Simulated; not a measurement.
# P (layers cut from the bulk crystal): band gap by G0W0 on HSE06, part 2 of 2

How far does one-shot GW move the HSE06 gap of P (layers cut from the bulk crystal)?

HSE06, then G0W0 on it, plane waves, PAW. Known limits of the many-body steps: finite bands, screening cutoff and k mesh; no spin-orbit coupling in G0W0.

So far. Step 2 (HSE06 levels on the mesh and at listed points): Over mesh and listed points the gap is 1.410 eV, direct, at k = Γ.

In doubt: masses and optical values from hybrid runs of this build are listed as unsure (step 3), which bears on the screening that GW takes from such a start.

### 3. One-shot GW

G0W0 replaces the xc potential by a self-energy built once from the orbitals of the start. Levels are corrected in the window of bands that the input names, at points of the mesh.

This step: G0W0 on HSE06, plane waves, PAW.

Contents of input.yaml:

```yaml
crystal:
  lattice:
    - [4.4390622987, 0.0, 0.0]
    - [0.0, 3.2970572555, 0.0]
    - [0.0, 0.0, 27.4]
  atoms:
    - { symbol: P, position: [0.4175124655, 0.3983795, 0.4612794121] }
    - { symbol: P, position: [0.0824875345, 0.8983795, 0.4612794121] }
    - { symbol: P, position: [0.9175124655, 0.8983795, 0.5387205879] }
    - { symbol: P, position: [0.5824875345, 0.3983795, 0.5387205879] }
  periodic: [true, true, false]
kpoints:
  mp_grid: { grid: [6, 8, 1] }
hamiltonian:
  xc: hse06
scf:
  occupations: { method: fixed }
gw:
  n_empty_bands: 302
  ecut_chi: 48.0
  qp_bands: [v2, c2]
  qp_kpoints: band_edges
  screening: { model: contour_deformation }
```

Launch:

```bash
$ dft run input.yaml --threads 2 --pin off --max-ram 92160MiB --backend cuda --events-out ev --progress --plain --runs-dir out --devices 1 --max-vram 13GiB  # rebuilt from the run's record
```

Numbers of over 12 decimals in the logs are rounded to 6 here.

What it wrote:

```text
GPUs: using 1 of 1 available (devices: 1).
[...]
GPU FFT provider: cuFFT
GPU libraries: cuBLAS 13.8.2, cuFFT 12.4.0, cuSOLVER 12.3.4
Crystal: 4 atoms, lattice volume = 401.022 Å³
Basis set: ecut = 420 eV, 7891 PW (Γ)
Bands: 14, of which v1, the nominal top of the filled ones, is band 10 counted from 1 (9 counted from 0)
Symmetry: 8 space group operations
[...]
k-points: 20 of 48
[...]
GPU buffer pool allocated for 138240 grid points (all kernels)
[...]
SCF iter   1: F=—  HF=-3022.623389 eV  |F-HF|=—  |Δ(HF+E_count)|=         —  Δρ=1.25e-3  dr2=8.17e-3  ethr=1.77e-3  ⟨swp⟩=8.1  Hψ=1670  notcnv=0
[...]
SCF iter   4: F=-3022.623988 eV  HF=-3022.623960 eV  |F-HF|=2.80e-5  |Δ(HF+E_count)|=   6.08e-5  Δρ=1.17e-4  dr2=3.06e-5  ethr=1.07e-6  ⟨swp⟩=3.0  Hψ=779  notcnv=0
SCF 1 stopped early in 4 iterations: F = -3022.623988 eV  dr2 = 3.06e-5
[...]
GPU FFT provider: cuFFT
GPU libraries: cuBLAS 13.8.2, cuFFT 12.4.0, cuSOLVER 12.3.4
[...]
GPU buffer pool allocated for 138240 grid points (all kernels)
[...]
Frozen-core exchange: fock
SCF iter   1: F=—  HF=-3024.410862 eV  |F-HF|=—  |Δ(HF+E_count)|=         —  Δρ=1.80e-3  dr2=1.27e-2  ethr=1.53e-6  ⟨swp⟩=8.4  Hψ=1734  notcnv=0
[...]
SCF iter   6: F=-3024.414640 eV  HF=-3024.414641 eV  |F-HF|=1.49e-6  |Δ(HF+E_count)|=   1.32e-5  Δρ=1.33e-5  dr2=3.10e-6  ethr=1.19e-7  ⟨swp⟩=3.0  Hψ=844  notcnv=0
SCF 2 stopped early in 6 iterations: F = -3024.414640 eV  dr2 = 3.10e-6
[...]
hybrid outer 1: dexx = +1.081e-2 eV, tail = 9.36e-6 eV
GPU FFT provider: cuFFT
GPU libraries: cuBLAS 13.8.2, cuFFT 12.4.0, cuSOLVER 12.3.4
GPU buffer pool allocated for 138240 grid points (all kernels)
[...]
Frozen-core exchange: fock
SCF iter   1: F=—  HF=-3024.414684 eV  |F-HF|=—  |Δ(HF+E_count)|=         —  Δρ=9.81e-6  dr2=4.52e-7  ethr=2.34e-7  ⟨swp⟩=3.0  Hψ=680  notcnv=0
[...]
SCF iter   3: F=-3024.414684 eV  HF=-3024.414685 eV  |F-HF|=5.13e-8  |Δ(HF+E_count)|=   6.80e-7  Δρ=3.06e-6  dr2=7.11e-8  ethr=2.19e-10  ⟨swp⟩=5.0  Hψ=1052  notcnv=0  defer=7
SCF 3 converged in 3 iterations: F = -3024.414684 eV  dr2 = 7.11e-8
[...]
NSCF: frozen V_eff on 20 k-points
Exchange-term sweep: 0 of 20 (spin, k) points
Exchange-term sweep: 1 of 20 (spin, k) points
Exchange-term sweep: 2 of 20 (spin, k) points
Exchange-term sweep: 3 of 20 (spin, k) points
Exchange-term sweep: 4 of 20 (spin, k) points
Exchange-term sweep: 5 of 20 (spin, k) points
Exchange-term sweep: 6 of 20 (spin, k) points
Exchange-term sweep: 7 of 20 (spin, k) points
Exchange-term sweep: 8 of 20 (spin, k) points
Exchange-term sweep: 9 of 20 (spin, k) points
Exchange-term sweep: 10 of 20 (spin, k) points
Exchange-term sweep: 11 of 20 (spin, k) points
Exchange-term sweep: 12 of 20 (spin, k) points
Exchange-term sweep: 13 of 20 (spin, k) points
Exchange-term sweep: 14 of 20 (spin, k) points
Exchange-term sweep: 15 of 20 (spin, k) points
Exchange-term sweep: 16 of 20 (spin, k) points
Exchange-term sweep: 17 of 20 (spin, k) points
Exchange-term sweep: 18 of 20 (spin, k) points
Exchange-term sweep: 19 of 20 (spin, k) points
Exchange-term sweep: 20 of 20 (spin, k) points
G₀W₀ screening: q 1/20
[... further progress lines ...]
[...]
Free energy (F): -3024.414685 eV
Frozen-core exchange: fock
[...]
Internal energy: -3024.414685 eV  (E = F + TS)
E sigma→0 (E₀):  -3024.414685 eV
Fermi energy:    -5.347315 eV
[...]
--- Band table (eV; the first three rows and the last of 20) ---
  k-point 0: bands = [... 6 lower, -9.1392, -7.4015, -7.2744, -5.3473, -3.9521, -3.0715]
  k-point 1: bands = [... 6 lower, -10.0636, -8.1571, -7.3108, -5.4169, -3.7550, -2.0047]
  k-point 2: bands = [... 6 lower, -9.8299, -8.6030, -7.2299, -5.8658, -3.4023, -3.1785]
  k-point 19: bands = [... 6 lower, -10.7147, -10.7147, -6.8078, -6.8078, -2.1616, -2.1616]
  the weakly bound empty levels are not read free of the cell's end (exact_exchange)
  guard bands above this table: 2 of the run's 14 bands. The solve was not asked for them (output.publish_guard_bands: true or output.eigenvalues: true publishes all)
--- G₀W₀: contour deformation, 6 samples at zero and on the imaginary axis and 1 off it, 48 q-points, 302 empty bands' worth ---
  eigenvalues of the whole cell's RPA ε∞ on this k-mesh (on a slab, of 1 + 4πα/V) = 1.1542, 2.6676, 3.2118; static W/v taken at q = 0 is 0.557080
  gw.qp_kpoints: band_edges: 10 of 20 stored k-points solved, in 1 pass; an edge of the gap read off the rows below is read off those points alone
    valence top: of the k-points left out ik 11 came nearest to being solved in a further pass, in band 10 (counted from 1, as in the quasiparticle table): it holds the edge there only if its correction is more favourable than any solved in that band by at least 0.678 eV; those differ by 0.079 eV
    conduction bottom: of the k-points left out ik 4 came nearest to being solved in a further pass, in band 11 (counted from 1, as in the quasiparticle table): it holds the edge there only if its correction is more favourable than any solved in that band by at least 0.591 eV; those differ by 0.142 eV
    ik  band        ε_KS         Σx   Σc(E_QP)       V_xc       Z   E_QP_lin       E_QP  E_QP is
     0     9     -7.2744   -16.9768     1.6259   -15.4491  0.7598    -7.1764    -7.1761  root
     0    10     -5.3473   -15.3324     1.1529   -14.1369  0.7611    -5.3900    -5.3899  root
     0    11     -3.9521    -7.3698    -2.8743   -10.7665  0.7744    -3.4212    -3.4297  root
     0    12     -3.0715    -7.6376    -3.5248   -11.7686  0.7723    -2.4522    -2.4652  root
     1     9     -7.3108   -14.9833     1.8156   -13.0444  0.7388    -7.4346    -7.4341  root
     1    10     -5.4169   -15.6270     1.2280   -14.3692  0.7597    -5.4468    -5.4467  root
     1    11     -3.7550    -7.3274    -2.9461   -10.7987  0.7733    -3.2210    -3.2298  root
     1    12     -2.0047    -8.4332    -3.7006   -12.7631  0.7520    -1.3596    -1.3754  root
     2     9     -7.2299   -15.3929     1.8166   -13.4926  0.7417    -7.3138    -7.3136  root
     2    10     -5.8658   -15.7499     1.3627   -14.3590  0.7552    -5.8940    -5.8940  root
     2    11     -3.4023    -7.9353    -3.2846   -11.7947  0.7701    -2.8165    -2.8276  root
     2    12     -3.1785    -7.2587    -3.1492   -10.9407  0.7692    -2.6362    -2.6458  root
     3     9     -7.5583   -15.4871     1.8157   -13.6176  0.7353    -7.6122    -7.6121  root
     3    10     -6.7328   -15.5834     1.5749   -13.9655  0.7449    -6.7759    -6.7759  root
     3    11     -3.6365    -7.6586    -3.0873   -11.2752  0.7739    -3.0983    -3.1072  root
     3    12     -2.8469    -7.0408    -3.4877   -11.0566  0.7703    -2.3094    -2.3189  root
     5     9     -6.5939   -15.4495     1.5620   -13.8087  0.7495    -6.6728    -6.6726  root
     5    10     -6.2437   -14.9938     1.2948   -13.6373  0.7514    -6.3054    -6.3053  root
     5    11     -3.2092    -7.3382    -2.8923   -10.7346  0.7710    -2.6963    -2.7052  root
     5    12     -2.9251    -7.5161    -3.5826   -11.7029  0.7718    -2.3077    -2.3209  root
     9     9     -7.0742   -15.6458     1.7619   -13.8280  0.7415    -7.1302    -7.1301  root
     9    10     -7.0742   -15.6458     1.7619   -13.8280  0.7415    -7.1302    -7.1301  root
     9    11     -3.3776    -7.4108    -3.3139   -11.2654  0.7728    -2.8273    -2.8370  root
     9    12     -3.3776    -7.4108    -3.3139   -11.2654  0.7728    -2.8273    -2.8370  root
    10     9     -7.5368   -15.4022     1.8839   -13.4729  0.7251    -7.5825    -7.5822  root
    10    10     -5.6616   -15.9436     1.3166   -14.6160  0.7618    -5.6726    -5.6726  root
    10    11     -2.6723    -7.6789    -3.4347   -11.7062  0.7688    -2.0666    -2.0797  root
    10    12     -2.6251    -9.1586    -3.5651   -13.4088  0.7680    -1.9226    -1.9400  root
    13     9     -7.4560   -15.2514     1.8807   -13.2817  0.7342    -7.5452    -7.5450  root
    13    10     -6.5952   -15.6431     1.6579   -13.9273  0.7471    -6.6532    -6.6530  root
    13    11     -2.7455    -7.6797    -3.3897   -11.6263  0.7676    -2.1774    -2.1886  root
    13    12     -1.9237    -7.1286    -3.5676   -11.2479  0.7584    -1.3601    -1.3719  root
    16     9     -6.3512   -16.0516     1.4968   -14.5584  0.7558    -6.3476    -6.3476  root
    16    10     -6.3512   -16.0516     1.4968   -14.5584  0.7558    -6.3476    -6.3476  root
    16    11     -1.7565    -8.5285    -3.7536   -12.9279  0.7546    -1.0938    -1.1107  root
    16    12     -1.7565    -8.5285    -3.7536   -12.9279  0.7546    -1.0938    -1.1107  root
    19     9     -6.8078   -15.5831     1.7533   -13.7548  0.7433    -6.8830    -6.8828  root
    19    10     -6.8078   -15.5831     1.7533   -13.7548  0.7433    -6.8830    -6.8828  root
    19    11     -2.1616    -7.1630    -3.4702   -11.1884  0.7643    -1.5944    -1.6064  root
    19    12     -2.1616    -7.1630    -3.4702   -11.1884  0.7643    -1.5944    -1.6064  root
```

Wall time 3.2 min (1 × NVIDIA H100 80GB HBM3 (shared by 6 runs) with 2 threads of AMD EPYC 7R13 (Zen 3), shared host); peak memory 2.8 GiB.

Numbers from this step:

- bands summed: 312
- plane waves in the screening matrix: 309
- q-points in the mesh: 48
- G0W0 gap over the corrected points: 1.960 eV
- k of the valence top: 0, 0, 0
- k of the conduction bottom: 0, 0, 0
- starting gap on the mesh: 1.395 eV
- Z at the valence top: 0.7611
- Z at the conduction bottom: 0.7744
- least direct G0W0 gap over the corrected points: 1.960 eV

Over 10 of 20 irreducible mesh points the G0W0 gap is 1.960 eV, direct, at k = Γ. The HSE06 gap of this run on the mesh is 1.395 eV. The two states that bound the G0W0 gap lie that far apart at the start, so the correction of the gap is 1.960 − 1.395 = +0.565 eV. The start of this run differs from the step before in mesh (4×6×1 and 6×8×1).

Labels follow the order of the start: v1 is the top filled band, c1 the lowest empty one; levels that stay degenerate share a row, the window can cut a multiplet, doubted levels are not marked in this list, bands outside the window were not corrected, and the list may be a part of the corrected levels. The levels before and after the correction (eV, zero at the valence-band top of each column):

```
       conduction bottom  valence top
HSE06               1.40         0.00
 G0W0               1.96         0.00
```

```
       level  occupation  energy (eV)
HSE06   Γ v2           2       -1.927
HSE06   Γ v1           2        0.000
HSE06   Γ c1           0        1.395
HSE06   Γ c2           0        2.276
 G0W0   Γ v2           2       -1.786
 G0W0   Γ v1           2        0.000
 G0W0   Γ c1           0        1.960
 G0W0   Γ c2           0        2.925
```

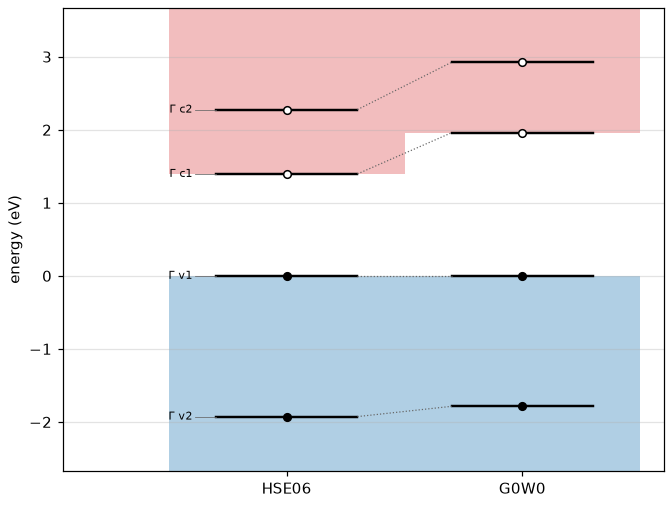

Levels before and after the correction. Shaded: valence and conduction bands. Filled marks are occupied levels, open marks empty ones.

The parts of the quasiparticle energy for the two states that bound the G0W0 gap, in eV on the run's own scale (QP = start + Σx + Σc − Vxc, with Σc at the quasiparticle energy):

| edge | k | band | start | Σx | Σc | Vxc | Z | QP |
| --- | --- | --- | --- | --- | --- | --- | --- | --- |
| valence top | Γ | 10 | −5.347 | −15.332 | 1.153 | −14.137 | 0.761 | −5.390 |
| conduction bottom | Γ | 11 | −3.952 | −7.370 | −2.874 | −10.767 | 0.774 | −3.430 |

For a hybrid start, Vxc holds its share of exact exchange.

### 4. Side by side

Each gap is the least one over the points named; times are wall times on shared hosts, not benchmarks. A G0W0 time includes the run's own self-consistent start. Runs with listed points see these and the mesh alone, so an edge that moves elsewhere is missed.

```csv
level,mesh,"files, cutoff","bands summed, screening",points,gap (eV),valence top,conduction bottom,least direct gap (eV),time
HSE06,4×6×1,"soft_2 PAW, 420 eV",-,mesh and listed points,1.410,Γ,Γ,1.410,17 s
G0W0@HSE06,6×8×1,"soft_2 PAW, 420 eV","312, 48 eV",10 of 20 irreducible mesh points,1.960,Γ,Γ,1.960,3.2 min
```

### 5. Results

| Item | Value |
| --- | --- |
| HSE06 gap over mesh and listed points | 1.410 eV, direct, at k = Γ |
| G0W0@HSE06 gap over 10 of 20 irreducible mesh points | 1.960 eV, direct, at k = Γ |
| GW settings | 6×8×1 mesh, 302 empty bands, screening to 48 eV |
| known limits | finite bands, screening cutoff and k mesh; no spin-orbit coupling in G0W0 |

In words: Over 10 of 20 irreducible mesh points the G0W0 gap is 1.960 eV, direct, at k = Γ. The HSE06 gap of this run on the mesh is 1.395 eV. The two states that bound the G0W0 gap lie that far apart at the start, so the correction of the gap is 1.960 − 1.395 = +0.565 eV. The valence state moves by −5.390 − (−5.347) = −0.043 eV and the conduction state by −3.430 − (−3.952) = +0.522 eV, on the run's own scale; how far single levels stand from their limit in bands is not shown. Both edges that HSE06 shows over mesh and listed points lie at k points where levels were corrected. Levels at other points were not corrected, so a lower G0W0 gap elsewhere in the zone is not ruled out. No second run with other bands and screening cutoff is shown, so the distance to the basis limit is not known. On another start, G0W0@PBE runs of this series (6×8×1 mesh, soft_2 PAW; not shown as steps) give 1.430 eV with 117 bands and 24 eV, 1.397 eV with 312 bands and 48 eV, 1.511 eV with 661 bands and 80 eV and 1.553 eV with 1207 bands and 120 eV. The program doubts an edge level of G0W0@PBE with 117 bands (6×8×1, soft_2 PAW). The program doubts an edge level of G0W0@PBE with 1207 bands (6×8×1, soft_2 PAW). G0W0 on other starts in this series, not shown as steps and not all at these settings: 1.397 eV on PBE (6×8×1, soft_2 PAW, 312 bands, 48 eV). The G0W0 runs are scalar-relativistic. No pair of G0W0 runs that differ in the mesh alone is shown (6×8×1 is a supercell whose nearest images lie 26 Å apart), so the error from the mesh is not known here. G0W0 is shown with one set of atomic data (soft_2 PAW), so the error from the files is not known here.

[Paths, hosts, dates, memory and timing lines, banners, echoed tables and standing remarks are left out of the program output.]

[Logs are printed without paths, hosts, clocks, repeated set-up lines and the standing remarks that a program may print on its own settings, such as how far it seeks lower states.]

[Runs of the session that timed out or met a known fault of the program may be left out.]

[Cells called generated may have been cut or substituted from an entry of the Crystallography Open Database or the Materials Project.]

[Hosts, paths, dates, database ids (printed as entryN), source tags and the programs' standing remarks are cut or masked in the printed files.]
